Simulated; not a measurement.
# Atoms in Sr₂NiWO₆

Sr₂NiWO₆ in the tetragonal space group I4/m; a = 5.442 Å and c = 7.818 Å. The picture shows the structure after relaxing cell and atoms with LDA.

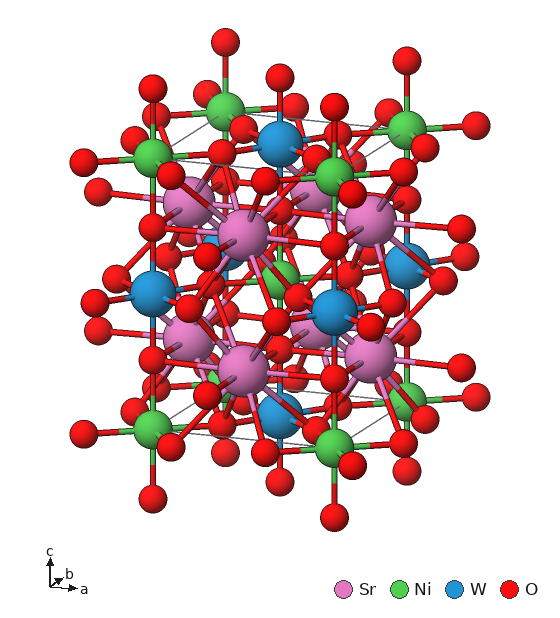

Atoms beyond the cell are drawn where they complete the neighbours of those inside.

**How many O atoms surround each Sr, and how are they arranged?** Twelve O, at the corners of a distorted cuboctahedron, eight at 2.54–2.72 Å and four at 2.96 Å.

**By how many O atoms is Ni surrounded, and in which shape?** Six O, at the corners of an octahedron, 1.99–2.00 Å away.

**How many O atoms surround each W, and how are they arranged?** Six O, at the corners of a regular octahedron, 1.90–1.91 Å away.

**And seen from O: to which atoms is it bound?** To one Ni, four Sr and one W.

The run (cell relaxation, LDA, spin-polarised, Sr2NiWO6, 10 atoms, k-mesh 6×6×6, cutoff 420 eV) took 45 s on 8 threads of Arm Neoverse V2, shared host.
